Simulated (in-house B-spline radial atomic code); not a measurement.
# Nb⁶⁺: ionisation energy by several methods

Wanted: one ionisation energy, Nb⁶⁺ to configuration [Ar] 3d10 4s2 4p4, up the ladder of functionals.

Method: scalar-relativistic (X2C), several functionals, spin-polarised; spherical all-electron atom at the radial basis limit. Code: in-house B-spline radial atomic code version 1.

### Step 1. What is computed

| Quantity | Value |
| --- | --- |
| element | niobium (Z = 41) |
| charge | +6 |
| electrons | 35 |
| configuration | [Ar] 3d10 4s2 4p5 |
| nucleus | Fermi, rms radius 4.324 fm |

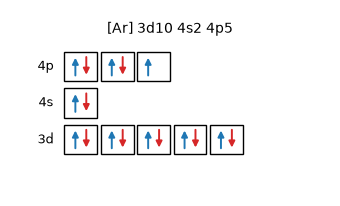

Occupation of the outer shells (arrows by Hund's rule).

Where spins are not typed, each open shell is filled with up spins first.

### Step 2. LDA (VWN5)

Input settings:

```ini
Z = 41
electrons = 35.0
configuration = [Ar] 3d10 4s2 4p5
hamiltonian = x2c
method = lda,vwn
spin_polarised = True
nucleus = fermi
rms_radius = 4.324
mass_number = 93
atomic_mass = 92.90637317
speed_of_light = 137.035999084
```

### Step 3. PBEsol, a GGA

Changes to the settings of step 2:

```diff
@@ -4,3 +4,3 @@
 hamiltonian = x2c
-method = lda,vwn
+method = pbesol
 spin_polarised = True
```

### Step 4. OLYP, a GGA

Changes to the settings of step 3:

```diff
@@ -4,3 +4,3 @@
 hamiltonian = x2c
-method = pbesol
+method = optx,lyp
 spin_polarised = True
```

### Step 5. exchange-only LDA

Changes to the settings of step 4:

```diff
@@ -4,3 +4,3 @@
 hamiltonian = x2c
-method = optx,lyp
+method = lda,
 spin_polarised = True
```

### Step 6. BLYP, a GGA

Changes to the settings of step 5:

```diff
@@ -4,3 +4,3 @@
 hamiltonian = x2c
-method = lda,
+method = b88,lyp
 spin_polarised = True
```

Before running: The tabulated ionisation energy is 119.1 ± 0.4 eV (measured; NIST Atomic Spectra Database). What does each method give, and which comes nearest?

As calculated:

| method | rung | total energy (hartree) | ΔSCF (eV) | −ε highest (eV) | ΔSCF less tabulated (eV) |
| --- | --- | --- | --- | --- | --- |
| LDA (VWN5) | LDA | -3806.0338 | 120.05 | 111.29 (4p down) | +0.95 |
| exchange-only LDA | LDA | -3802.5587 | 117.99 | 109.33 (4p down) | -1.11 |
| PBEsol | GGA | -3808.0985 | 119.70 | 111.02 (4p down) | +0.60 |
| OLYP | GGA | -3811.7768 | 119.75 | 111.21 (4p down) | +0.65 |
| BLYP | GGA | -3810.8063 | 119.53 | 110.83 (4p down) | +0.43 |

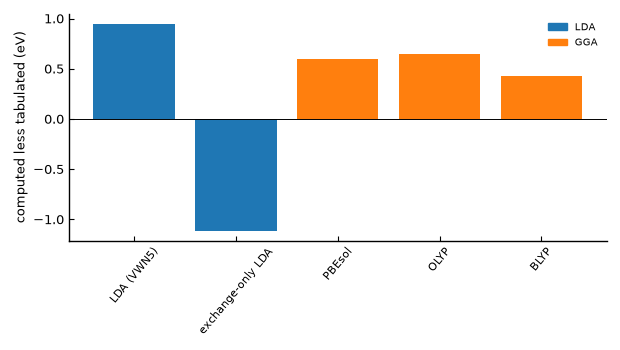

Error of each method against the tabulated value; one colour a rung.

What this shows: The tabulated ionisation energy is 119.1 ± 0.4 eV (measured; NIST Atomic Spectra Database). BLYP comes nearest (+0.43 eV) and exchange-only LDA is farthest (-1.11 eV, 0.93 %). Relativistic terms that these runs lack can be as large as the gaps between close methods, so the nearest may be so by luck. Spin-orbit coupling is left out. Open shells are averaged (over orientations, and over spins where the run is restricted), while tables refer to the lowest levels. For the semilocal functionals minus the highest level recovers only 93 % of their own ΔSCF value, a mark of self-interaction.

**Sources of the measured values.**

From NIST Atomic Spectra Database: ionisation energy of Nb⁶⁺ 119.1 ± 0.4 eV.

Time and hardware: 5 timed runs behind this took 0.19 to 0.33 s of wall time each (median 0.23 s), on one thread (processor not recorded).
